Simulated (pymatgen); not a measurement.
# CaNiGeH: powder lines when the lattice is scaled

CaNiGeH (space group P4/nmm, No. 129); a = 4.004 Å and c = 7.765 Å. Kinematic patterns for Fe Kα radiation (1.9373 Å), computed for this cell and for copies with all axes scaled by −1.0 % and +0.5 %.

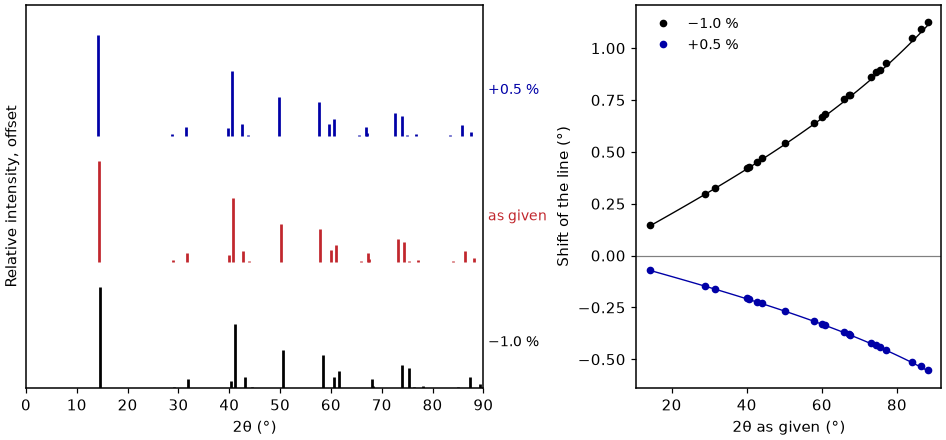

When every axis shrinks by 1.0 %, (001) at 14.33° moves by 0.15° and (221) at 88.15° by 1.13°. Differentiating Bragg's law gives Δ(2θ) = −2 tan θ · Δd/d (the curves on the right), so the same strain shifts lines at high angles most. That's why lattice constants are best taken from them.

What the underlying runs cost (pymatgen, X-ray powder pattern, CaNiGeH): 3 runs, 1.5 s each, on 1 thread of Arm Neoverse V1, shared host.
